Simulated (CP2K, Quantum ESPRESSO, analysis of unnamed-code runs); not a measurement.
## V_Cl in AgCl (Fm-3m): how far do the levels depend on the basis and the functional? (CP2K)

We place the charge-transition levels of V_Cl in AgCl (Fm-3m) with atom-centred orbitals, then repeat the energies at other levels of method to see what holds. Model: a cell of 64 host atoms with 1 Cl taken out.

Method: CP2K Gaussian and plane waves DFT, PBEsol, SR-DZVP basis, GTH potentials; charged supercells in a uniform background, point-charge correction with alignment at far sites; energies and band edges count from a defect-free reference that was run again at each level, in CP2K 2026.2.

**1. Set-up**

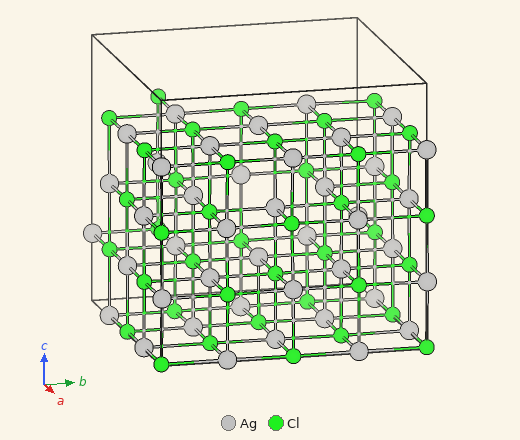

Start, viewed slightly off an axis; silver light grey, chlorine green. Some periodic images of atoms are drawn too.

The cell holds 63 atoms: 32 Ag and 31 Cl. Its edges and angles: a = 11.091 Å, b = 11.091 Å, c = 11.091 Å, α = 90.0°, β = 90.0°, γ = 90.0°. It derives from AgCl (space group Fm-3m). Nearest the centre at fractional (0.252, 0.501, 0.497): Ag19 at 2.73 Å, Ag28 at 2.74 Å, Ag56 at 2.74 Å, Ag12 at 2.76 Å, Ag25 at 2.76 Å, Ag27 at 2.77 Å, Cl30 at 3.86 Å, Cl52 at 3.86 Å.

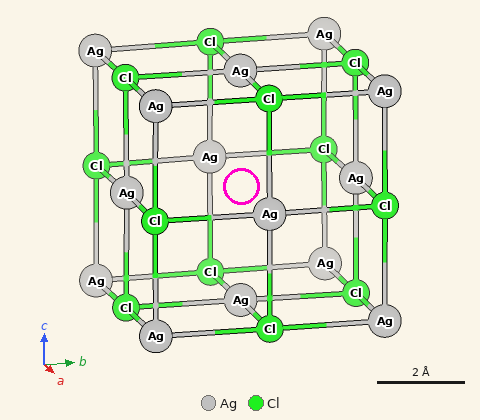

The atoms within 5 Å of the centre. A ring marks the centre wherever it is empty.

Screening for the image-charge correction: ε∞ = 5.53, ε0 = 12.62, from a response run on this crystal (DFPT, PBEsol, Quantum ESPRESSO) at that run's own cell.

The cell's shortest repeat is 11.1 Å.

The lattice is that of the generated start and is not relaxed at this level, so the cell is under some stress. The defect cells started from host positions that belonged to a slightly different cell and were relaxed from there (far atoms can keep part of that offset, which is not corrected); the defect-free reference was therefore run again, with its atoms relaxed in this cell from the symmetric sites after random displacements of about 0.02 Å, and all energies, band edges, site potentials and the largest displacements by state count from it. The distances above are those of the first positions.

**2. Band edges**

Levels are counted from the valence top, which comes from the defect-free supercell, zone centre alone; the energy of the host comes from the defect-free supercell at the defects' own k-points, so that the host's part of the sampling error cancels.

The reference run again (same program, basis, grids and k-point as the defect cells; input and log not shown here) gives a total energy of -45206.885 eV, 0.169 eV below the mismatched cell, a highest filled level at 3.646 eV and a lowest empty one at 4.294 eV on its own zero.

The gap at this level is 0.65 eV.

Test of the sampling: at the zone centre alone the host's energy lies under 1 meV an atom below its value on a dense mesh of the primitive cell, both taken in plane waves, close enough for the relaxations.

**3. Relaxing each charge state**

Each state starts from the atoms near the defect displaced at random, so that no symmetry of the ideal site is imposed. An odd electron count needs spin polarisation, and the total moment is held fixed to keep the state apart from its neighbours in spin. Basis functions without a nucleus stand at the vacant site, for electrons that may collect there. Charge 0 is shown in full.

The input, defect.inp:

```
&GLOBAL
  PROJECT defect
  RUN_TYPE GEO_OPT
  PRINT_LEVEL LOW
&END GLOBAL
&FORCE_EVAL
  METHOD QS
  &DFT
    BASIS_SET_FILE_NAME BASIS_MOLOPT
    POTENTIAL_FILE_NAME GTH_POTENTIALS
    UKS T
    MULTIPLICITY 2
    &MGRID
      CUTOFF 500
      REL_CUTOFF 45
      NGRIDS 5
    &END MGRID
    &QS
      METHOD GPW
      EPS_DEFAULT 1.0E-10
      EXTRAPOLATION USE_PREV_P
    &END QS
    &SCF
      SCF_GUESS ATOMIC
      EPS_SCF 1.0E-5
      MAX_SCF 150
      ADDED_MOS 16 16
      CHOLESKY OFF
      EPS_EIGVAL 1.0E-7
      &DIAGONALIZATION ON
        ALGORITHM STANDARD
      &END DIAGONALIZATION
      &MIXING ON
        METHOD BROYDEN_MIXING
        ALPHA 0.2
        BETA 1.5
        NBUFFER 8
      &END MIXING
      &SMEAR ON
        METHOD FERMI_DIRAC
        ELECTRONIC_TEMPERATURE [K] 116.045
        FIXED_MAGNETIC_MOMENT 1
      &END SMEAR
    &END SCF
    &XC
      &XC_FUNCTIONAL
        &GGA_X_PBE_SOL
        &END GGA_X_PBE_SOL
        &GGA_C_PBE_SOL
        &END GGA_C_PBE_SOL
      &END XC_FUNCTIONAL
    &END XC
    &PRINT
      &KPOINTS ON
      &END KPOINTS
      &MULLIKEN ON
        &EACH
          QS_SCF 0
          GEO_OPT 0
          CELL_OPT 0
          MD 0
        &END EACH
        ADD_LAST NUMERIC
      &END MULLIKEN
      &MO ON
        ENERGIES T
        OCCUPATION_NUMBERS T
        &EACH
          QS_SCF 0
          GEO_OPT 0
          CELL_OPT 0
          MD 0
        &END EACH
        ADD_LAST NUMERIC
      &END MO
      &E_DENSITY_CUBE ON
        STRIDE 2 2 2
        &EACH
          QS_SCF 0
          GEO_OPT 0
          CELL_OPT 0
          MD 0
        &END EACH
        ADD_LAST NUMERIC
      &END E_DENSITY_CUBE
      &V_HARTREE_CUBE ON
        STRIDE 2 2 2
        &EACH
          QS_SCF 0
          GEO_OPT 0
          CELL_OPT 0
          MD 0
        &END EACH
        ADD_LAST NUMERIC
      &END V_HARTREE_CUBE
    &END PRINT
  &END DFT
  &SUBSYS
    &CELL
      A 11.0906520000 0.0000000000 0.0000000000
      B 0.0000000000 11.0906520000 0.0000000000
      C 0.0000000000 0.0000000000 11.0906520000
      PERIODIC XYZ
    &END CELL
    &COORD
      Ag  0.0438229375 0.0180297969 0.0290985938
      Ag  0.0640309375 2.7849077969 2.7644475938
      Ag  2.8136699375 0.0472757969 2.7889425938
      Ag  2.7771179375 2.8090207969 0.0430585938
      Cl  0.0602969375 0.0231147969 2.7912705937
      Cl  0.0313919375 2.7469407969 0.0263825938
      Cl  2.8059409375 0.0480647969 0.0312495938
      Cl  2.7605976999 2.7958832510 2.7577610041
      Ag  0.0294409375 0.0237657969 5.5293245938
      Ag  0.0435299375 2.7709917969 8.2638285938
      Ag  2.7900839375 0.0381287969 8.2860275938
      Ag  2.8546265890 2.8276852017 5.5495419386
      Cl  0.0231669375 0.0149027969 8.2662595938
      Cl  0.1154844132 2.7915007176 5.5376417169
      Cl  2.7739929375 0.0348267969 5.5452265937
      Cl  2.7992712534 2.7886246207 8.3318973789
      Ag  0.0214379375 5.5131997969 0.0409815938
      Ag  0.0274909375 8.2835237969 2.8091945938
      Ag  2.7953105802 5.5502932988 2.8131747254
      Ag  2.7731639375 8.3009027969 0.0399725938
      Cl  -0.0132851241 5.5649320768 2.7312796420
      Cl  0.0244009375 8.2965447969 0.0654285937
      Cl  2.7571619375 5.5468537969 0.0603855938
      Cl  2.8019713958 8.3518119097 2.7868172739
      Ag  0.0481427782 5.5101235649 5.4971427722
      Ag  0.0122979375 8.2705737969 8.3052805938
      Ag  2.7250151741 5.5553726581 8.2690914387
      Ag  2.7798418033 8.3311132062 5.5013302085
      Cl  0.0971364939 5.5122217475 8.2846260686
      Cl  0.0661311753 8.2560034957 5.5773460225
      Cl  2.7993829652 8.2821908469 8.3239614866
      Ag  5.5391269375 0.0268297969 0.0455345938
      Ag  5.5623519375 2.7819337969 2.7879555938
      Ag  8.3135789375 0.0551277969 2.7623685937
      Ag  8.2733069375 2.7997367969 0.0289195938
      Cl  5.5534249375 0.0344267969 2.7928205938
      Cl  5.5273259375 2.7949757969 0.0479165938
      Cl  8.2738709375 0.0373557969 0.0201745938
      Cl  8.3146649375 2.8002087969 2.7655005937
      Ag  5.5252279375 0.0190527969 5.5376105938
      Ag  5.5451539375 2.7819487969 8.2931535938
      Ag  8.2859159375 0.0399637969 8.2629335938
      Ag  8.3052729375 2.7566427969 5.5266375937
      Cl  5.5503339375 0.0484117969 8.2839775938
      Cl  5.5113164908 2.7978487407 5.5141967680
      Cl  8.2881549375 0.0401547969 5.5159525937
      Cl  8.2997929375 2.8018537969 8.2867165938
      Ag  5.5209869375 5.5330677969 0.0349505938
      Ag  5.5215879375 8.2784517969 2.7911035938
      Ag  8.2563739375 5.5552147969 2.7782015937
      Ag  8.2776049375 8.3009567969 0.0295085938
      Cl  5.5455773791 5.5316604565 2.7346084053
      Cl  5.5286839375 8.2684977969 0.0175565938
      Cl  8.2851099375 5.5569657969 0.0124235938
      Cl  8.2520939375 8.3027407969 2.7895505938
      Ag  5.5454827147 5.5290427859 5.4856066517
      Ag  5.5128079375 8.2808287969 8.2861835938
      Ag  8.2648859375 5.5389977969 8.2766665938
      Ag  8.2929139375 8.2591487969 5.5258105938
      Cl  5.4908104605 5.4791887680 8.2471538265
      Cl  5.5763646560 8.3089476377 5.5854541869
      Cl  8.2754609375 5.4873137969 5.5452835938
      Cl  8.2662439375 8.2750677969 8.2620795938
      Clg 2.7939339375 5.5609817969 5.5104905938
    &END COORD
    &KIND Clg
      ELEMENT Cl
      BASIS_SET DZVP-MOLOPT-SR-GTH-q7
      GHOST T
    &END KIND
    &KIND Ag
      BASIS_SET DZVP-MOLOPT-SR-GTH-q11
      POTENTIAL GTH-PBE-q11
    &END KIND
    &KIND Cl
      BASIS_SET DZVP-MOLOPT-SR-GTH-q7
      POTENTIAL GTH-PBE-q7
    &END KIND
    &PRINT
      &ATOMIC_COORDINATES ON
      &END ATOMIC_COORDINATES
      &CELL ON
      &END CELL
    &END PRINT
  &END SUBSYS
  &PRINT
    &FORCES ON
    &END FORCES
  &END PRINT
&END FORCE_EVAL
&MOTION
  &GEO_OPT
    OPTIMIZER BFGS
    MAX_ITER 80
    MAX_FORCE [eV*angstrom^-1] 0.04
    RMS_FORCE [eV*angstrom^-1] 0.04
    MAX_DR 5.0E-2
    RMS_DR 3.0E-2
  &END GEO_OPT
  &CONSTRAINT
    &FIXED_ATOMS
      LIST 64
    &END FIXED_ATOMS
  &END CONSTRAINT
  &PRINT
    &TRAJECTORY ON
    &END TRAJECTORY
    &CELL ON
    &END CELL
    &FORCES ON
    &END FORCES
    &RESTART OFF
    &END RESTART
    &RESTART_HISTORY OFF
    &END RESTART_HISTORY
  &END PRINT
&END MOTION
```

Command:

```sh
$ OMP_NUM_THREADS=1 cp2k.psmp -i defect.inp -o defect.out
```

Numbers of over 12 decimals in the logs are rounded to 6 here.

The program printed:

```text
CP2K| version string:                                       CP2K version 2026.2
 CP2K| Input file name                                                defect.inp

[...]
GLOBAL| Basis set file name                                        BASIS_MOLOPT
 GLOBAL| Potential file name                                      GTH_POTENTIALS
[...]
GLOBAL| Project name                                                     defect
 GLOBAL| Run type                                                        GEO_OPT
[...]
GLOBAL| Total number of message passing processes                             1
 GLOBAL| Number of threads for this process                                    1
[...]
CELL| Volume [angstrom^3]:                                          1364.178608
 CELL| Vector a [angstrom]:      11.091     0.000     0.000   |a| =    11.090652
 CELL| Vector b [angstrom]:       0.000    11.091     0.000   |b| =    11.090652
 CELL| Vector c [angstrom]:       0.000     0.000    11.091   |c| =    11.090652
 CELL| Angle (b,c), alpha [degree]:                                    90.000000
 CELL| Angle (a,c), beta  [degree]:                                    90.000000
 CELL| Angle (a,b), gamma [degree]:                                    90.000000
 CELL| Numerically orthorhombic:                                             YES
 CELL| Periodicity                                                           XYZ

[...]
TOTAL NUMBERS AND MAXIMUM NUMBERS

  Total number of            - Atomic kinds:                                   3
                             - Atoms:                                         64
                             - Shell sets:                                    64
                             - Shells:                                       384
                             - Primitive Cartesian functions:                288
                             - Cartesian basis functions:                   1408
                             - Spherical basis functions:                   1216

  Maximum angular momentum of- Orbital basis functions:                        3
                             - Local part of the GTH pseudopotential:          0
                             - Non-local part of the GTH pseudopotential:      4

 MODULE QUICKSTEP: ATOMIC COORDINATES IN ANGSTROM

   Atom Kind Element         X             Y             Z       Z(eff)     Mass
[... as in the input ...]

 SCF PARAMETERS         Density guess:                                    ATOMIC
                        --------------------------------------------------------
                        max_scf:                                             150
                        max_scf_history:                                       0
                        max_diis:                                              4
                        --------------------------------------------------------
                        eps_scf:                                        1.00E-05
                        eps_scf_history:                                0.00E+00
                        eps_diis:                                       1.00E-01
                        eps_eigval:                                     1.00E-07
                        --------------------------------------------------------
                        level_shift [a.u.]:                             0.000000
                        added MOs                                        16   16
                        --------------------------------------------------------
                        Mixing method:                            BROYDEN_MIXING
                                                charge density mixing in g-space
                        --------------------------------------------------------
                        Smear method:                                FERMI_DIRAC
                        Electronic temperature [K]:                        116.0
                        Electronic temperature [a.u.]:                  3.67E-04
                        Accuracy threshold:                             1.00E-10
                        Fixed magnetic moment set to:                        1.0
                        --------------------------------------------------------
                        No outer SCF

 BFGS| Use rational function optimization for step estimation:                NO
 BFGS| Use model Hessian for initial guess:                                  YES
 BFGS| Restart Hessian:                                                       NO
 BFGS| Trust radius:                                                       0.472

[...]
***                     STARTING GEOMETRY OPTIMIZATION                      ***
 ***                                   BFGS                                  ***
[...]
Extrapolation method: initial_guess

 Spin 1

 Number of electrons:                                                        285
 Number of occupied orbitals:                                                285
 Number of molecular orbitals:                                               301

 Spin 2

 Number of electrons:                                                        284
 Number of occupied orbitals:                                                284
[...]
OPT| **************************************************************************

[...]
***                    GEOMETRY OPTIMIZATION COMPLETED                      ***
[...]
write_final_structure: Optimization converged, writing XYZ file gladly:
  defect-FINAL-1_3.xyz

 write_final_structure: Optimization converged, writing CIF file gladly:
  defect-FINAL-1_3.cif

 write_final_structure: Done!

                    Reevaluating energy at the minimum

 Extrapolation method: previous_p

 Spin 1

 Number of electrons:                                                        285
 Number of occupied orbitals:                                                285
 Number of molecular orbitals:                                               301

 Spin 2

 Number of electrons:                                                        284
 Number of occupied orbitals:                                                284
 Number of molecular orbitals:                                               300

 Number of orbital functions:                                               1216
 Number of independent orbital functions:                                   1216

 SCF WAVEFUNCTION OPTIMIZATION

  Step     Update method    Convergence         Total energy    Change
  ------------------------------------------------------------------------------
     1 Broy./Diag. 0.20E+00     0.00005392     -1646.3229836501 -1.65E+03
     2 Broy./Diag. 0.20E+00     0.00000676     -1646.3231686585 -1.85E-04

  *** SCF run converged in     2 steps ***

  Electronic density on regular grids:       -568.9999999976        0.0000000024
  Core density on regular grids:              568.9999999311       -0.0000000689
  Total charge density on r-space grids:       -0.0000000664
  Total charge density g-space grids:          -0.0000000664

  Overlap energy of the core charge distribution:               3.3004e-10
  Self energy of the core charge distribution:              -2961.391773
  Core Hamiltonian energy:                                    892.843885
  Hartree energy:                                             694.863238
  Exchange-correlation energy:                               -272.638519
  Electronic entropic energy:                                  -2e-13
  Fermi energy:                                                 0.167456

  Total energy:                                             -1646.323169
  Total energy (extrapolated to T->0):                      -1646.323169

 MO| ALPHA EIGENVALUES AND OCCUPATION NUMBERS
 MO|
 MO|  Index      Eigenvalue [a.u.]        Eigenvalue [eV]             Occupation
 [... lower levels ...]
 MO|    276               0.126603               3.445049               1.000000
 MO|    277               0.127839               3.478674               1.000000
 MO|    278               0.127910               3.480606               1.000000
 MO|    279               0.127947               3.481624               1.000000
 MO|    280               0.128427               3.494676               1.000000
 MO|    281               0.128506               3.496833               1.000000
 MO|    282               0.128532               3.497532               1.000000
 MO|    283               0.129273               3.517708               1.000000
 MO|    284               0.129395               3.521015               1.000000
 MO|    285               0.146940               3.998452               1.000000
[...]
MO| Sum:                                                             285.000000
 MO| E(Fermi):            0.195828 a.u.          5.328764 eV
 MO| Band gap:            0.060351 a.u.          1.642228 eV

 MO| BETA EIGENVALUES AND OCCUPATION NUMBERS
 MO|
 MO|  Index      Eigenvalue [a.u.]        Eigenvalue [eV]             Occupation
 [... lower levels ...]
[...]
MO|    296               0.271490               7.387628               0.000000
 MO|    297               0.272109               7.404463               0.000000
 MO|    298               0.272536               7.416079               0.000000
 MO|    299               0.278180               7.569669               0.000000
 MO|    300               0.279773               7.612999               0.000000
 MO| Sum:                                                             284.000000
 MO| E(Fermi):            0.139083 a.u.          3.784646 eV

  Integrated spin density:                                          1.0000000000
  Integrated absolute spin density:                                 1.0857998434

 The sum of alpha and beta density is written in Cube    file format to the file:

 defect-ELECTRON_DENSITY-1_3.cube

 The spin density is written in Cube    file format to the file:

 defect-SPIN_DENSITY-1_3.cube

 !-----------------------------------------------------------------------------!
                     Mulliken Population Analysis

 #  Atom  Element  Kind  Atomic population (alpha,beta) Net charge  Spin moment
       1     Ag       1         5.395630     5.356494     0.247876     0.039137
       2     Ag       1         5.395688     5.368297     0.236015     0.027391
       3     Ag       1         5.400192     5.359589     0.240219     0.040602
       4     Ag       1         5.400033     5.361174     0.238793     0.038859
       5     Cl       2         3.615822     3.621951    -0.237773    -0.006130
       6     Cl       2         3.616212     3.622286    -0.238498    -0.006074
       7     Cl       2         3.613432     3.621098    -0.234530    -0.007666
       8     Cl       2         3.613930     3.619527    -0.233457    -0.005598
       9     Ag       1         5.400970     5.360132     0.238897     0.040838
      10     Ag       1         5.394632     5.367061     0.238307     0.027570
[...]
60     Cl       2         3.613141     3.618239    -0.231381    -0.005098
      61     Cl       2         3.614053     3.619644    -0.233697    -0.005591
      62     Cl       2         3.617586     3.622568    -0.240154    -0.004982
      63     Cl       2         3.615781     3.621784    -0.237565    -0.006003
      64     Cl       3         0.003952     0.000682    -0.004634     0.003270
 # Total charge and spin      285.000000   284.000000     0.000000     1.000000

 !-----------------------------------------------------------------------------!

 ENERGY| Total FORCE_EVAL ( QS ) energy [hartree]          -1646.323169
```

Elapsed: 19 min, on 1 thread of Arm Neoverse V2, shared host; peak memory 3.9 GiB.

The steps and moves of this run count from the displaced start.

(Continued in part 2 of 2.)

[Logs are printed without paths, hosts, clocks, repeated set-up lines and the standing remarks that a program may print on its own settings, such as how far it seeks lower states.]

[Hosts, paths, dates, database ids (printed as entryN), source tags and the programs' standing remarks are cut or masked in the printed files.]

[For some hosts the program warned that the k-mesh of the response run may be too coarse for force constants and the static dielectric constant; such warnings are not shown here.]

[Charge tables in the logs are Mulliken or Hirshfeld populations, whose sizes and signs can differ; where basis functions stand at a vacancy, SIESTA counts their charge against the missing atom's valence.]

[In relaxation paths of CP2K, step 0 can be the structure after the first move, since the trajectory file begins there, and the last row can be the final structure solved once more.]

[This study's Quantum ESPRESSO runs used version 7.5.]
